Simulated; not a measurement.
# Phonons of SnP under compression and expansion

SnP (space group Fm3̄m, No. 225); a = 5.513 Å. Phonons computed with PBEsol in the unnamed code at this volume V and at 0.97 and 1.03 V.

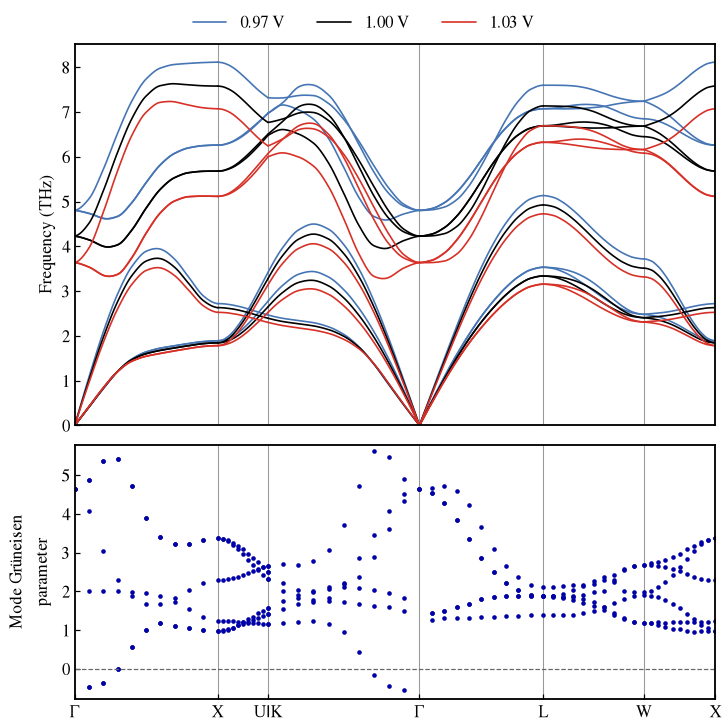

From 97 to 103 % of the volume the highest frequency goes from 8.11 THz to 7.22 THz. Not every branch softens on expansion: branch 2 between Γ and X, about 20 % of the way from Γ hardens. The lower panel gives the mode Grüneisen parameters, −d ln ω / d ln V, one dot for each branch and wavevector. Their median on this path is 1.90. The lowest, −0.6, is negative: that mode hardens when the crystal expands.

The run says nothing on whether this crystal structure is the stable one.

Wall times in the study that this comes from, which may hold more runs than are used here (unnamed code, PBEsol, SnP, 2 atoms, cutoff 420 eV), all on 4 threads of Arm Neoverse V1, shared host:

| run | k-mesh | q-mesh | runs | wall time |
| --- | --- | --- | --- | --- |
| SCF | 6×6×6 | – | 1 | 0.41 s |
| cell relaxation | 14×14×14 | – | 1 | 6 s |
| cell relaxation | 16×16×16 | – | 1 | 3.3 s |
| DFPT phonons | 16×16×16 | – | 1 | 15 s |
| DFPT phonons | 16×16×16 | 4×4×4 | 3 | 7.9 to 9 min each |
| SCF | 16×16×16 | – | 2 | 1.5 to 1.8 s each |
